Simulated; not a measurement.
# The complex In_Sr-N_O in SrO (Fm-3m) at charge −1, part 2 of 2

How does the lattice of SrO (Fm-3m) respond to In_Sr-N_O at charge −1, and which states lie at the filling edge? The model is a cell of 54 host atoms with 1 Sr and 1 O taken out and 1 In and 1 N put in.

Plane-wave PAW DFT, r2SCAN; relaxation and single points of a defect supercell at fixed charge in a uniform background.

So far: Starting point; Relaxation, r2SCAN.

### 2. Relaxation, r2SCAN (continued)

Level of this step: plane-wave PAW DFT, r2SCAN; relaxation of all atoms of a defect supercell at fixed charge in a uniform background; PAW set soft_1.

Step by step (22 of 24):

```
step  energy less that of the first step (eV)  largest force component (eV/Å)
   1                                   0.0000                          1.1368
   2                                  -0.0827                          1.5533
   3                                  -0.8422                          0.8018
   4                                  -1.0236                          0.6718
   5                                  -1.0770                          0.2577
   6                                  -1.0852                          0.1840
   8                                  -1.0881                          0.0294
   9                                  -1.0882                          0.0106
  10                                  -1.0883                          0.0075
  11                                  -1.0883                          0.0082
  12                                  -1.0885                          0.0136
  13                                  -1.0875                          0.0492
  14                                  -1.0890                          0.0173
  15                                  -1.0874                          0.0723
  16                                  -1.0897                          0.0225
  17                                  -1.0900                          0.0684
  19                                  -1.0900                          0.0684
  20                                  -1.0900                          0.0231
  21                                  -1.0911                          0.0416
  22                                  -1.0920                          0.0241
  23                                  -1.0879                          0.0859
  24                                  -1.0922                          0.0044
```

Relaxation steps 13, 15, 18, 20, 23 were tried and not accepted.

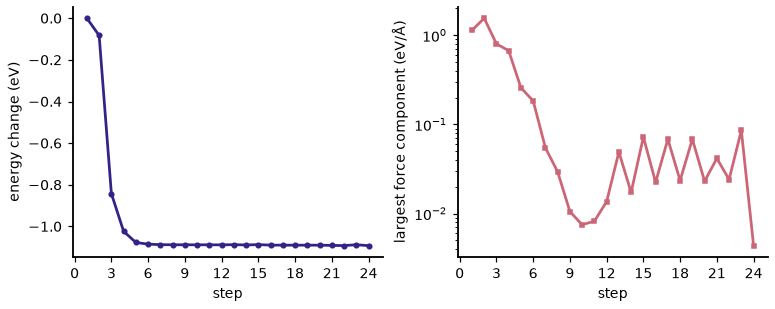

Energy and largest force along the relaxation.

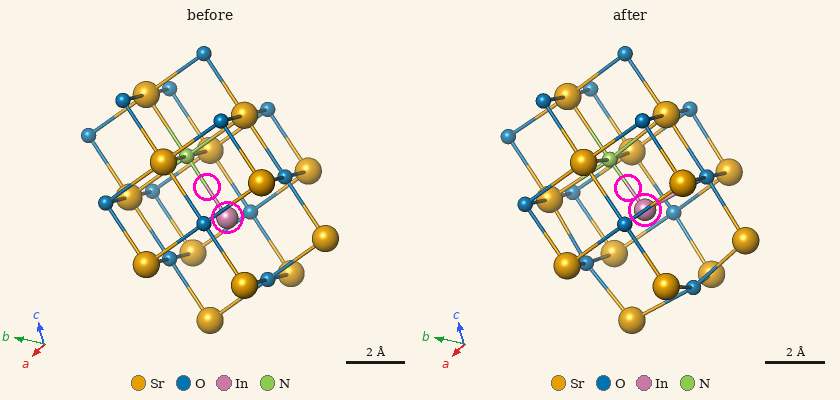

Before and after: the atoms that start within 5 Å of the centre. In27, which moves most, is ringed if it is among them. A ring with no atom in it marks the empty centre.

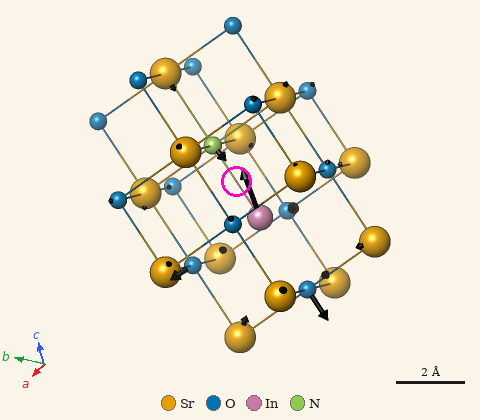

Displacements in the relaxation from the typed sites near the centre, exaggerated, the mean shift taken out; the longest in the cell stands for 0.36 Å. A ring marks the centre wherever it is empty.

The atoms that moved most (Å, from the sites as typed, ahead of the random displacement, the mean shift of all atoms taken out):

```
atom      dx      dy      dz  length
In27   0.325  -0.105  -0.116   0.360
 O46  -0.255   0.000  -0.001   0.255
 O52   0.006  -0.009   0.176   0.176
 O48   0.007   0.169  -0.011   0.169
 N36  -0.117  -0.019  -0.021   0.121
Sr43   0.053  -0.003  -0.069   0.087
Sr39   0.052  -0.068  -0.004   0.086
  O2  -0.073   0.030   0.033   0.085
```

The largest force component ends at 0.0044 eV/Å, within the tolerance of 0.02 eV/Å. The energy fell by 1.09 eV, counted from the randomly displaced start.

The atoms nearest to the centre after the run:

```
atom  distance (Å)
In27         0.973
 N36         1.179
Sr29         2.892
Sr33         2.893
 O30         2.894
 O34         2.904
Sr11         2.934
Sr15         2.935
```

### 3. Levels and charges at this geometry

The relaxed structure is kept and the sampling changed to a 2×2×2 shifted mesh. This run also reports how far each state near the gap is spread, and the spin density at the nuclei.

The sampling is now a 2×2×2 shifted mesh.

qm1_M1.point/input.yaml

```yaml
crystal:
  checkpoint: "../qm1_M1.relax.run"
  host: checkpoint
total_charge: -1
basis:
  ecutwfc: 500
  xc_grid: 2
hamiltonian:
  xc: r2scan
  pseudopotentials: { kind: paw, paw: { folder: soft_1 } }
kpoints:
  mp_grid: { grid: [2, 2, 2], shift: [0.5, 0.5, 0.5] }
magnetization:
  spin_polarized: true
  initial_magnetization: 1
  spin_locking: { lock_magnetization: hard }
scf:
  occupations: { method: fermi_dirac, width: 0.01 }
  max_iter: 100
output:
  forces: true
  eigenvalues: true
  charged_corrections:
    epsilon: 3.86
    static_epsilon: 21.43
    defect_position: [0.416667, 0.583333, 0.583333]
  eigenstates: { localisation: true }
  populations: true
  efg: {}
  band_densities: [{ bands: [v1, v1] }, { bands: [c1, c1] }]
  write_density: true
  write_potential: true
  volumetric_format: npy
checkpoint:
  read: "../qm1_M1.relax.run"
  write: "../qm1_M1.point.run"
  compress: false
  write_wavefunctions: false
  write_every: 100000
```

Started as:

```console
$ dft run input.yaml --threads 4 --pin off --max-ram 15073MiB --backend cpu --events-out ev --progress --plain --runs-dir out
```

Numbers of over 12 decimals in the logs are rounded to 6 here.

The program printed:

```text
[...]
crystal.checkpoint: the structure is that of <dir>, a `relax` run, at its step 24: its result, under r2scan at a charge of -1 e; 54 atoms read, 0 with a starting moment; crystal.structure_sha256 for this input is
Sr, In: output.efg is read without spin–orbit coupling, which moves field gradients at and beside such atoms by some per cent and up to a factor of two; PAW files take it under magnetization.noncollinear and magnetization.spin_orbit
[...]
Crystal: 54 atoms, lattice volume = 927.516 Å³
Basis set: ecut = 500 eV, 23505 PW (Γ), exchange–correlation on 160×160×160 points (8 copies of the dense FFT grid, shifted against one another)
Bands: 272, of which v1, the nominal top of the filled ones, is band 218 counted from 1 (217 counted from 0)
Symmetry: 1 space group operations
[...]
k-points: 4 of 8 (time reversal used)
[...]
Stability of the state it starts from, as read at its close in the collinear treatment: not read, because the mixer in use, unlike msr1, does not test its closes by its own steps (another_mixer); its run was given moments
Starting moments: Σ|m| = 1 μB on 54 of 54 sites; this step starts from the density that it was given
[...]
SCF iter   1: F=—  HF=-113288.377946 eV  |F-HF|=—  |Δ(HF+E_count)|=         —  Δρ=3.22e-4 (↑2.75e-4 ↓3.22e-4)  dr2=3.18e-3  dr2_τ=4.28e-5  dr2_m=8.79e-5  M=1.000 μB ∫|m|=1.188 μB  β_m=1.20  ethr=4.03e-7  ⟨swp⟩=11.0  Hψ=21742  notcnv=0  defer=71
eigensolver tolerance schedule calibrated: the retry pair's looser diagonalisation under-reported the residual by θ = 0.45 (0.12/decade); [...]
[...]
SCF iter   2: F=—  HF=-113288.377381 eV  |F-HF|=—  |Δ(HF+E_count)|=   5.65e-4  Δρ=1.23e-4 (↑1.18e-4 ↓1.23e-4)  dr2=4.92e-4  dr2_τ=1.09e-5  dr2_m=1.25e-6  M=1.000 μB ∫|m|=1.190 μB  β_m=1.20  ethr=4.03e-7  ⟨swp⟩=2.5  Hψ=3640  notcnv=0  defer=41  κ⁻¹=1.0e0(r=1)
[...]
SCF iter   8: F=-113288.379055 eV  HF=-113288.379055 eV  |F-HF|=7.70e-9  |Δ(HF+E_count)|=   7.76e-9  Δρ=9.41e-7 (↑9.41e-7 ↓9.25e-7)  dr2=2.27e-8  dr2_τ=2.50e-10  dr2_m=3.92e-10  M=1.000 μB ∫|m|=1.191 μB  ethr=1.37e-11  ⟨swp⟩=8.5  Hψ=12679  notcnv=0
SCF 1 converged in 8 iterations: F = -113288.379055 eV  dr2 = 2.27e-8
[...]
this state was not tested for a lower state beside it, because the mixer in use, unlike msr1, does not test its closes by its own steps (another_mixer; see scf.mixing.algorithm and scf.lower_state_search)
SCF converged after 8 iterations
Magnetization: 1.0000 μB (218.0000 up, 217.0000 down)
Absolute magnetization: 1.1883 μB (∫|ρ↑−ρ↓|, with the PAW one-centre terms)
[...]
Per-site moments (μB) at R_I (Å): [(-6.337029831788392e-6, 1.056694), (0.00685814, 1.052747), (7.027666393339271e-6, 1.060519), [... 51 left out ...]
Free energy (F): -113288.379055 eV
[...]
Internal energy: -113288.379055 eV  (E = F + TS)
E sigma→0 (E₀):  -113288.379055 eV
Fermi energy:    10.134718 (↑ 10.639894, ↓ 9.507651) eV
[...]
--- Forces (eV/Å), atoms counted from 1 ---
  atom   1  Sr     0.00272211    -0.00045802    -0.00049686
  atom   2  O     -0.00916103    -0.00427518    -0.00493004
  [... 8 atoms left out ...]
  atom  11  Sr    -0.00829510    -0.00452947    -0.00389425
  [... 3 atoms left out ...]
  atom  15  Sr    -0.00795397    -0.00555217    -0.00426842
  [... 11 atoms left out ...]
  atom  27  In    -0.02016642     0.00191772     0.00639777
  [... 1 atom left out ...]
  atom  29  Sr     0.00124026     0.00419287     0.00195702
  atom  30  O      0.00103400    -0.00468284    -0.02133201
  [... 2 atoms left out ...]
  atom  33  Sr     0.00137372     0.00178155     0.00495074
  atom  34  O      0.00174588    -0.01798052    -0.00458883
  [... 1 atom left out ...]
  atom  36  N      0.03858908     0.00248186     0.00137795
  [... 11 atoms left out ...]
  atom  48  O     -0.00195424     0.01091848     0.00361842
  [... 3 atoms left out ...]
  atom  52  O     -0.00155649     0.00306717     0.00817086
  [... 2 atoms left out ...]
  max |Σ_I F_I| component: 1.64e-2 eV/Å
--- PAW observables at the nuclei: V_zz in 10²¹ V/m², potentials from the cell's mean, atoms counted from 1 ---
  [... 20 lines on atoms farther from the defect left out ...]
  atom  11  Sr V_zz =    -4.052849   η = 0.4168   by run symmetry: allowed
            electrostatic potential = -5511.499081 V   contact ρ = 414136.995517 e/Å³   contact ρ_s (e/Å³): all electrons +0.030885, valence +0.031045
  [... 6 lines on atoms farther from the defect left out ...]
  atom  15  Sr V_zz =    -4.015679   η = 0.4236   by run symmetry: allowed
[...]
atom  27  In V_zz =   -23.764638   η = 0.0292   by run symmetry: allowed
[...]
atom  29  Sr V_zz =    -3.233378   η = 0.4548   by run symmetry: allowed
[...]
atom  30  O  V_zz =    +3.425597   η = 0.1035   by run symmetry: allowed
[...]
atom  33  Sr V_zz =    -3.205888   η = 0.4482   by run symmetry: allowed
[...]
atom  34  O  V_zz =    +3.324677   η = 0.1024   by run symmetry: allowed
[...]
atom  36  N  V_zz =    +5.601154   η = 0.0111   by run symmetry: allowed
[...]
atom  48  O  V_zz =    +1.355817   η = 0.1676   by run symmetry: allowed
[...]
atom  52  O  V_zz =    +1.257818   η = 0.1740   by run symmetry: allowed
[...]
--- Charged-cell corrections in eV (Makov–Payne, q = -1.000 e, ε = 3.860 of the electrons, 21.430 with the ions) ---
[...]
E_corr1          = +0.552417  (monopole, q²α_M/2εL)
  F Makov-Payne    = n/a  (the rows are of the electrons' constant alone; dft place-levels tells what screens the charge)
[...]
--- Band table (eV; the first three rows and the last of 8) ---
[...]
[... further k-points left out ...]
--- Löwdin populations: 54 sites ---
  site symbol       q [e]    m [muB]
     0     Sr      8.3336     0.0001
     1      O      7.3830     0.0065
  [... 8 atoms left out ...]
    10     Sr      8.3310     0.0062
  [... 3 atoms left out ...]
    14     Sr      8.3312     0.0060
  [... 11 atoms left out ...]
    26     In     12.8404     0.4481
  [... 1 atom left out ...]
    28     Sr      8.3353     0.0024
    29      O      7.2453     0.0613
  [... 2 atoms left out ...]
    32     Sr      8.3355     0.0022
    33      O      7.2488     0.0611
  [... 1 atom left out ...]
    35      N      6.4710     0.1713
  [... 11 atoms left out ...]
    47      O      7.3049     0.0539
  [... 3 atoms left out ...]
    51      O      7.3074     0.0535
  [... 2 atoms left out ...]
  spilling = 0.017677 (of n_electrons = 435.000000)
--- Band densities, each state counted as filled ---
  window                                       electrons  max residual (eV)  cut levels
  bands: [v1, v1]                    1.000000 + 1.000000             2.1e-4           0
  bands: [c1, c1]                    1.000000 + 1.000000             2.5e-4           0
```

It took 5.4 min on 4 threads of Arm Neoverse V2, shared host; peak memory 6.5 GiB; 20 min of CPU time.

In the SCF lines HF is the Harris–Foulkes energy and dr2 the Hartree energy of the density residual, in eV; the loop may stop once dr2 is under the threshold and the program's other checks hold. Hψ counts applications of the Hamiltonian.

Under r2SCAN at a 2×2×2 shifted mesh the largest force component on this structure is 0.04 eV/Å.

From eigenstates.tsv, first k-point; energies on the run's zero. The participation number counts the atoms that a state is spread over, of 54; bands count from 0.

```
spin  band  energy (eV)  occupation  participation  largest share on  share
down   211        7.316        1.00           24.8               O46   0.06
down   212        7.371        1.00           17.8               O52   0.11
down   213        7.397        1.00           11.2               O46   0.26
down   214        7.789        1.00            6.6               N36   0.32
down   215        8.415        1.00            2.0               N36   0.70
down   216        8.438        1.00            2.0               N36   0.70
down   217       10.571        0.00            6.0              In27   0.35
down   218       11.817        0.00           47.7              Sr53   0.03
down   219       11.829        0.00           47.1              Sr31   0.03
down   220       11.847        0.00           47.4              Sr17   0.03
down   221       12.326        0.00           46.6              Sr17   0.04
  up   212        7.336        1.00           27.2               O54   0.06
  up   213        7.339        1.00           26.9               O10   0.05
  up   214        7.523        1.00            8.6               N36   0.26
  up   215        8.320        1.00            2.0               N36   0.70
  up   216        8.350        1.00            2.0               N36   0.70
  up   217        9.643        1.00            5.9              In27   0.35
  up   218       11.813        0.00           47.9              Sr53   0.03
  up   219       11.826        0.00           47.3              Sr31   0.03
  up   220       11.846        0.00           47.5              Sr17   0.03
  up   221       12.309        0.00           46.6              Sr17   0.03
  up   222       12.331        0.00           46.3              Sr17   0.05
```

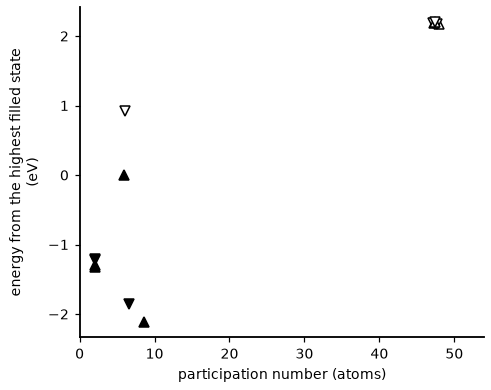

States next to the filling edge at the first k-point: energy against spread. Filled marks are occupied, open marks empty; triangles up and down are the spins.

Under r2SCAN at the first k-point of a 2×2×2 shifted mesh, the highest filled state is spin up, spread over 6 of 54 atoms, and the lowest empty one, 0.93 eV above it, is spin down, spread over 6 of 54 atoms.

Valence electrons by atom (Löwdin), nearest atoms first, with the excess over far atoms of the same element, which can also hold differences between inequivalent host sites (the log counts sites from 0):

```
atom  distance from the centre (Å)  electrons  excess
In27                          0.97     12.840       -
 N36                          1.18      6.471       -
Sr29                          2.89      8.335   0.003
Sr33                          2.89      8.335   0.003
 O30                          2.89      7.245  -0.134
 O34                          2.90      7.249  -0.130
Sr11                          2.93      8.331  -0.002
Sr15                          2.93      8.331  -0.001
```

The largest moments in the atoms' spheres: N36 0.14, O46 0.10, In27 0.09, O30 0.06, O34 0.06, O48 0.06 μB.

Contact couplings A = (2/3) μ0 ge μB gN μN ρs / (2S h), for each element's most abundant magnetic isotope:

```
atom  isotope  distance from the centre (Å)  contact spin density (e/Å³)  A (MHz)
In27    115In                          0.97                         48.4   7061.3
 O46      17O                          4.12                        0.573    -51.5
 O30      17O                          2.89                        0.510    -45.9
 O34      17O                          2.90                        0.507    -45.5
 O48      17O                          3.03                        0.410    -36.8
 O52      17O                          3.04                        0.405    -36.4
 N36      14N                          1.18                        0.357     17.1
Sr17     87Sr                          3.81                        0.451    -13.0
Sr37     87Sr                          6.51                        0.279     -8.0
Sr13     87Sr                          5.32                        0.174     -5.0
```

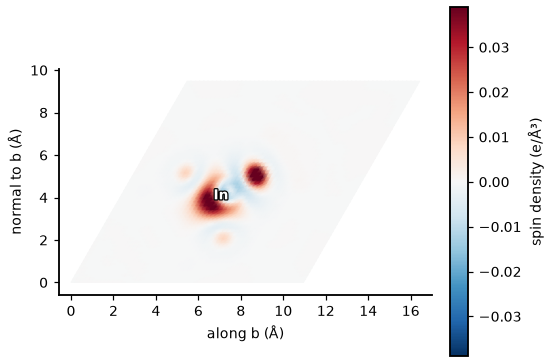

Spin density in the bc plane at fractional x = 0.417, through the centre, with atoms of In within 0.45 Å of it.

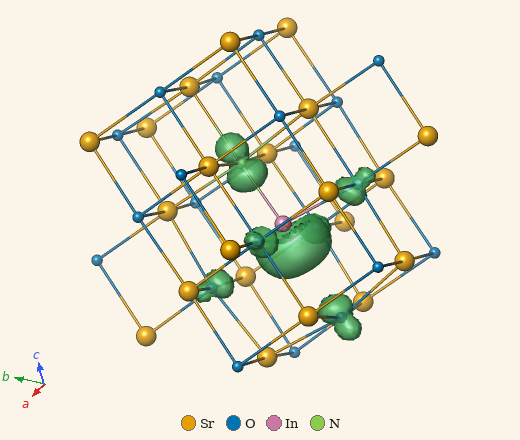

Surfaces of spin density = ±0.04 e/Å³, which hold about 50 % of the integral of its size. The two colours are the two signs. Atoms within 5.5 Å of the centre are drawn.

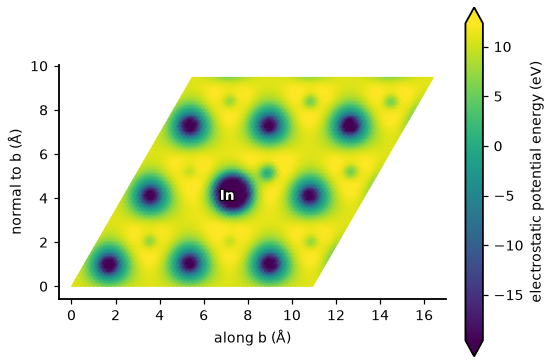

Electrostatic potential energy in the bc plane at fractional x = 0.417, through the centre, with atoms of In within 0.45 Å of it. With pseudopotentials it is smooth inside the atoms' cores, unlike the true potential.

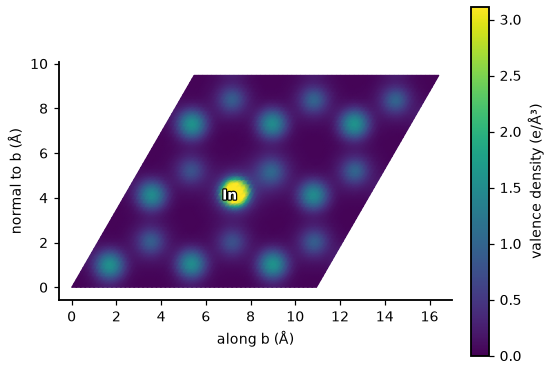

Valence density in the bc plane at fractional x = 0.417, through the centre, with atoms of In within 0.45 Å of it. It is the smooth field of the valence electrons, not physical close to the nuclei.

From the caveats of place-levels on the r2SCAN run of this state at a 2×2×2 shifted mesh, each cut to its opening words:

- charge −1 (1 μB): its alignment with the host at atomic sites is doubtful: the cell is too small to show whether the defect's potential has decayed: take a larger one
- charge −1 (1 μB): the far atoms show a dipole or second moment of the defect's charge, for which the correction takes or leaves out 1.492 eV: further moments aren't read, and [...]
- charge −1 (1 μB): flagged: stability check not made

### 4. Summary of results

* charge: −1
* total moment: 1.00 μB, locked in the input
* energy gained in the first finished relaxation of this state as set up: 1.09 eV, from the randomly displaced start
* largest displacement from the ideal sites: 0.36 Å
* atoms nearest to the centre: In 0.97, N 1.18, Sr 2.89, Sr 2.89, O 2.89, O 2.90, Sr 2.93, Sr 2.93 Å
* correction by place-levels, image charge and alignment (r2SCAN): 0.09 eV
* highest filled state at the first k-point: spin up, spread over 6 of 54 atoms
* lowest empty state at the first k-point: 0.93 eV above it, spin down, spread over 6 of 54 atoms
* largest contact hyperfine coupling: 7061 MHz (115In, In27)

At charge −1 the cell relaxes by 1.09 eV from its start (a figure that depends in part on that start) in its first finished relaxation; after the last one (r2SCAN) atoms stand up to 0.36 Å from the ideal sites; at the first k-point the highest filled state is spread over 6 of 54 atoms and the lowest empty one lies 0.93 eV above it. place-levels (r2SCAN) holds charge −1 at 1 μB, and puts (0/−1) at 2.97 eV above the valence top, with a gap of 3.80 eV. The energy fell by 1.092 eV from the randomly displaced start; against the sites as typed, In27 ends farthest off, by 0.36 Å, once the mean shift is taken out. Against a neutral run at the same places, place-levels reads the difference in charge as narrow (1.48 Å where it is widest against the cell, wide from 1.55 Å); the carrier so read can be that of either run. Keep in mind: r2SCAN makes the gap too small and tends to spread out bound carriers; spin–orbit coupling, which can matter with heavy atoms, is left out.

[Logs are printed without paths, hosts, clocks, repeated set-up lines and the standing remarks that a program may print on its own settings, such as how far it seeks lower states.]

[Hosts, paths, dates, database ids (printed as entryN), source tags and the programs' standing remarks are cut or masked in the printed files.]

[A defect's name tells the site on which it was built; relaxed atoms can leave that site.]

[For some hosts the program warned that the k-mesh of the response run may be too coarse for force constants and the static dielectric constant; such warnings are not shown here.]
